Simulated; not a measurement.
CH2Cl2: single-point calculation

- system: CH2Cl2 (molecule in a box, 5 atoms in the cell)
- method: DFT PBE+D3(BJ), scalar-relativistic, plane waves, PAW, no spin polarisation

The structure derives from an entry of the Crystallography Open Database. It belongs to a series of runs on one base structure; here: the molecular layer at its places in the relaxed adsorbed structure. Figures and captions count atoms from 1; the log counts them from 0 in places.

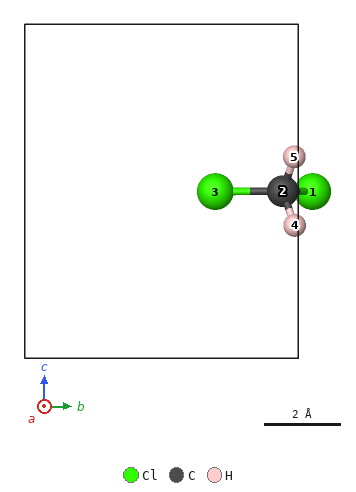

*The structure (ball-and-stick view of the cell of the calculation, with the vacuum cut short, along the a axis; atoms are numbered from 1 in the order of the input).*

Near neighbours in the crystal (not all of them lie inside the picture): Cl has 1 C at 1.78 Å; C has 2 Cl at 1.78 Å and 2 H at 1.09 to 1.10 Å; H has 1 C at 1.09 to 1.10 Å.

## Input file
```yaml
crystal:
  lattice:
    - [8.3347933232, 0.0, 0.0]
    - [-4.1673966616, 7.2181427532, 0.0]
    - [0.0, 0.0, 24.064931407]
  atoms:
    - { symbol: Cl, position: [-0.2580021034, 0.0526769887, 0.6300577882] }
    - { symbol: C, position: [-0.1209241749, -0.0569109521, 0.6304181512] }
    - { symbol: Cl, position: [-0.2556603154, -0.3035627568, 0.6300374244] }
    - { symbol: H, position: [-0.0348259125, -0.0133838693, 0.5928837755] }
    - { symbol: H, position: [-0.0372166815, -0.014628006, 0.668190463] }
basis:
  ecutwfc: 420
kpoints:
  mp_grid: { grid: [2, 2, 1] }
hamiltonian:
  xc: pbe
  dispersion: d3bj
scf:
  occupations: { method: gaussian, width: 0.05 }
output:
  forces: true
  eigenvalues: true
  write_density: true
  volumetric_format: npy
efield:
  axis: 3
  dipole_correction: true
  ramp_width: 0.04
```

Run on 4 threads of Intel Xeon (Sapphire Rapids), 16 GiB of memory available, shared host.

Run as:
```bash
dft run input.yaml --threads 4 --pin off --max-ram 12288MiB --backend cpu --events-out ev --progress --plain --runs-dir out
```

## Log
```
Engine: dft, x86_64-unknown-linux-gnu
Pseudopotentials: kind: paw
Pseudopotential: Cl, paw, valence charge 7, recommended cutoff 420 eV (normal), Cl.paw
Pseudopotential: C, paw, valence charge 4, recommended cutoff 420 eV (normal), C.paw
Pseudopotential: H, paw, valence charge 1, recommended cutoff 420 eV (normal), H.paw
Functional definition: PBE
  parameter kappa = 0.804
  parameter beta = 0.06672455060314922
  exchange = pbe_x(kappa = kappa, mu = beta*pi^2/3)
  correlation = pbe_c(beta = beta)
Crystal: 5 atoms, lattice volume = 1447.788 Å³
Basis set: ecut = 420 eV, 28221 PW (Γ), exchange–correlation on 120×120×324 points (8 copies of the dense FFT grid, shifted against one another)
Bands: 15, of which v1, the nominal top of the filled ones, is band 10 counted from 1 (9 counted from 0)
Symmetry: 1 space group operations
Space group: P1 (ITA 1), of the structure as read, at distance tolerance 1.1e-4 Å
k-points: 4
Non-local potential: Cl, projectors of the file, l = 0: 2, l = 1: 2, l = 2: 2
Non-local potential: C, projectors of the file, l = 0: 2, l = 1: 2, l = 2: 1
Non-local potential: H, projectors of the file, l = 0: 2, l = 1: 1
PAW form: soft (Blöchl's): semilocal exchange-correlation on the pseudo side does not see the compensation charge
PAW one-centre angular grid: Cl, 110 points (default); XC on 64 Gauss nodes
PAW one-centre angular grid: C, 110 points (default); XC on 64 Gauss nodes
PAW one-centre angular grid: H, 110 points (default); XC on 64 Gauss nodes
Initial density: superposition of atomic densities (neutral atoms: chi_scale 0, normalization atom), corrected by the library's trained network
Initial wavefunctions: pseudopotential atomic-orbital guess
Functional: x = pbe(κ = 0.804, μ = 0.2195149727645171), c = pbe(β = 0.06672455060314922)
SCF iter   1: F=—  HF=-2442.922435 eV  |F-HF|=—  |Δ(HF+E_count)|=         —  Δρ=5.38e-4  dr2=1.45e-2  ethr=1.77e-3  p=0.002 e·Å  D=2.68e-4 V/Å  ΔV_dip=-0.01 eV  dr2_dipole=6.52e-8  V_vac-E_F(+/−)=4.65/4.65 eV  ⟨swp⟩=8.8  Hψ=476  notcnv=0
efield: sawtooth ramp at fractional position 0.1105 (placed from the atoms, in the widest stretch of the axis that holds none; the zero of the levels goes with the place), width 0.0400; the density the first Hamiltonian is built on has a dipole p = 0.002 e·Å; the dipole correction subtracts the counter field D = 2.68e-4 V/Å, which shifts the + side's vacuum level by -0.01 eV against the − side's; the planar-averaged density in the ramp window peaks in size at 7.9e-7 e/Å³
preconditioner: auto → Resta (q_TF=auto, 1.336 Å⁻¹)  ε∞=1.2  [insulator: Δε(μ)=5.532 eV  Ē_g=9.751 eV  σ=0.050 eV  W_gap=1.00  n_scr=52 (ndim 8)  ℏωp=3.9 eV  f_vac=0.884  D(μ)=0.00/eV (n_scr^D=0)  ε∞_Penn≈1.2  vacuum switching on, ρ_ref=6.9e-3 e/Å³]
SCF iter   2: F=—  HF=-2442.927231 eV  |F-HF|=—  |Δ(HF+E_count)|=   4.80e-3  Δρ=5.07e-4  dr2=5.56e-3  ethr=7.27e-5  p=0.003 e·Å  D=3.28e-4 V/Å  ΔV_dip=-0.01 eV  dr2_dipole=1.17e-8  V_vac-E_F(+/−)=4.60/4.60 eV  ⟨swp⟩=3.0  Hψ=156  notcnv=0  defer=3
SCF iter   3: F=—  HF=-2442.927901 eV  |F-HF|=—  |Δ(HF+E_count)|=   6.69e-4  Δρ=1.45e-4  dr2=5.14e-4  ethr=2.78e-5  p=0.002 e·Å  D=3.09e-4 V/Å  ΔV_dip=-0.01 eV  dr2_dipole=4.75e-10  V_vac-E_F(+/−)=4.57/4.58 eV  ⟨swp⟩=2.0  Hψ=104  notcnv=0  defer=3
SCF iter   4: F=—  HF=-2442.929470 eV  |F-HF|=—  |Δ(HF+E_count)|=   1.57e-3  Δρ=5.49e-5  dr2=6.84e-5  ethr=2.57e-6  p=0.002 e·Å  D=3.11e-4 V/Å  ΔV_dip=-0.01 eV  dr2_dipole=6.95e-10  V_vac-E_F(+/−)=4.56/4.57 eV  ⟨swp⟩=3.0  Hψ=92  notcnv=0  defer=3
SCF iter   5: F=—  HF=-2442.929977 eV  |F-HF|=—  |Δ(HF+E_count)|=   5.07e-4  Δρ=1.13e-5  dr2=2.54e-6  ethr=3.42e-7  p=0.003 e·Å  D=3.20e-4 V/Å  ΔV_dip=-0.01 eV  dr2_dipole=2.66e-11  V_vac-E_F(+/−)=4.56/4.56 eV  ⟨swp⟩=3.2  Hψ=108  notcnv=0  defer=4
SCF iter   6: F=-2442.930004 eV  HF=-2442.930004 eV  |F-HF|=3.79e-7  |Δ(HF+E_count)|=   2.64e-5  Δρ=2.44e-6  dr2=6.59e-8  ethr=5.00e-10  p=0.003 e·Å  D=3.18e-4 V/Å  ΔV_dip=-0.01 eV  dr2_dipole=2.57e-12  V_vac-E_F(+/−)=4.56/4.56 eV  ⟨swp⟩=14.0  Hψ=447  notcnv=0
SCF 1 converged in 6 iterations: F = -2442.930004 eV  dr2 = 6.59e-8
  greatest PAW one-centre occupation: 0.908 electrons in one spin orbital (limit 2), on the Cl atom at site 2 (counted from 0), in its partial waves of l = 0
SCF converged after 6 iterations
Free energy (F): -2442.930004 eV
Harris-Foulkes:  -2442.930004 eV  (|F-HF|=3.79e-7)
Internal energy: -2442.930004 eV  (E = F + TS)
E sigma→0 (E₀):  -2442.930004 eV
Fermi energy:    -4.170272 eV
Dipole field:    D = 0.000319 V/Å  (p = 0.002553 e·Å, saw-weighted, corrected)
Work function:   Φ+ = 4.5555 eV   Φ− = 4.5632 eV
Levels:          The Fermi level and band energies are counted from a zero that moves with the ramp; work functions are not
--- Per-component energies (eV) ---
  E_band       = -243.477383
  E_kinetic    = 436.670341
  E_local      = -3646.687876  (includes V_loc(G=0)·N_el)
  E_nonlocal   = 87.312858
  E_hartree    = 1602.171846
  E_xc         = -278.101331
  E_vxc        = -323.737093  (∫ρ·V_xc dr)
  E_paw        = -1418.569024  (= ΣΔE_a)
  E_vpaw       = -1.375949  (= ΣTr[D̂ρ^β])
  E_aug_tail   = -0.002570  (compensation charges beyond the density's cutoff)
  E_efield     = 0.000000  (sawtooth field / dipole correction)
  E_vefield    = 0.000057  (∫n·V_field dr)
  E_ewald      = 774.381315
  E_disp       = -0.105565  (pairwise vdW)
  E_smearing   = -0.000000  (= −TS)
  E_closure    = -0.000000  (closes the sum)
  Σ components = -2442.930004   (vs F -2442.930004, Δ=0.00e0)
--- Forces (eV/Å), atoms counted from 1 ---
  atom   1  Cl     0.08441360    -0.06292501     0.00263055
  atom   2  C      0.01760156     0.02513819    -0.13619521
  atom   3  Cl    -0.01430223     0.08873138     0.00255952
  atom   4  H     -0.08069499    -0.04707997     0.12306504
  atom   5  H     -0.00702020    -0.00386327     0.00794579
  max |Σ_I F_I| component: 5.69e-6 eV/Å
--- Band table (eV) ---
  k-point 0: bands = ["-22.2503", "-20.3985", "-16.1644", "-11.7892", "-11.0728", "-10.7975", "-7.6439", "-7.5324", "-7.1321", "-6.9468", "-1.2610", "-0.5909", "-0.0212", "0.1593", "0.4677"]
  k-point 1: bands = ["-22.2500", "-20.3994", "-16.1627", "-11.7890", "-11.0616", "-10.8074", "-7.6375", "-7.5381", "-7.1634", "-6.9418", "-1.1293", "-0.4572", "0.1164", "0.6004", "0.6963"]
  k-point 2: bands = ["-22.2503", "-20.3985", "-16.1648", "-11.7891", "-11.0714", "-10.7968", "-7.6434", "-7.5327", "-7.1301", "-6.9480", "-1.3991", "-0.1356", "-0.0852", "0.4216", "0.6482"]
  k-point 3: bands = ["-22.2500", "-20.3994", "-16.1627", "-11.7890", "-11.0616", "-10.8074", "-7.6376", "-7.5381", "-7.1633", "-6.9418", "-1.1331", "-0.4561", "0.1170", "0.6029", "0.6973"]
```

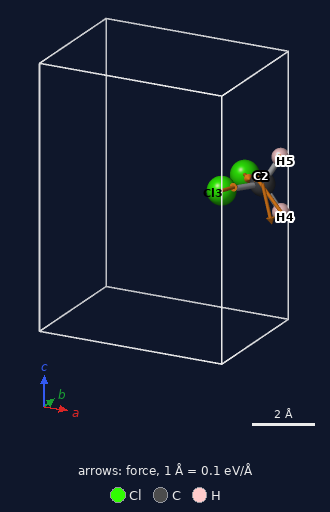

*Forces on the atoms as orange arrows (ball-and-stick view of the cell of the calculation, with the vacuum cut short, seen slightly off an axis; atoms are numbered from 1 in the order of the input).*

The largest act on H4 (0.15 eV/Å); C2 (0.14 eV/Å); Cl1 (0.11 eV/Å); Cl3 (0.09 eV/Å). The geometry is not a stationary point of this energy.

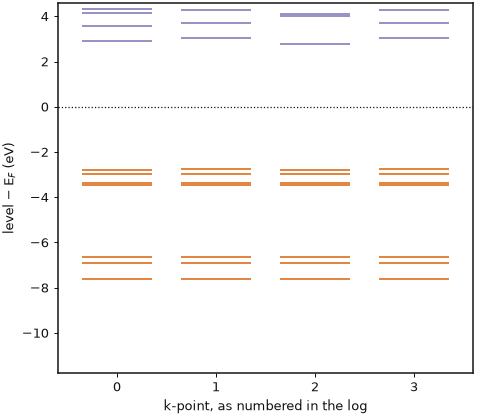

*Kohn–Sham levels near the Fermi level (dotted) at the few k-points that the log prints; levels within 0.02 eV of each other stand side by side.*

Among these points the highest filled and lowest empty levels are 5.54 eV apart, which is the gap on the mesh.

## Key numbers

- outcome: converged
- electrons treated: 20
- free energy: −2442.9300 eV
- Fermi energy: −4.170 eV
- gap on the k-point mesh: 5.54 eV
- largest force (length of the vector): 0.155 eV/Å
- wall time: 2.3 s (CPU time 8 s)
- peak memory: 1.3 GiB
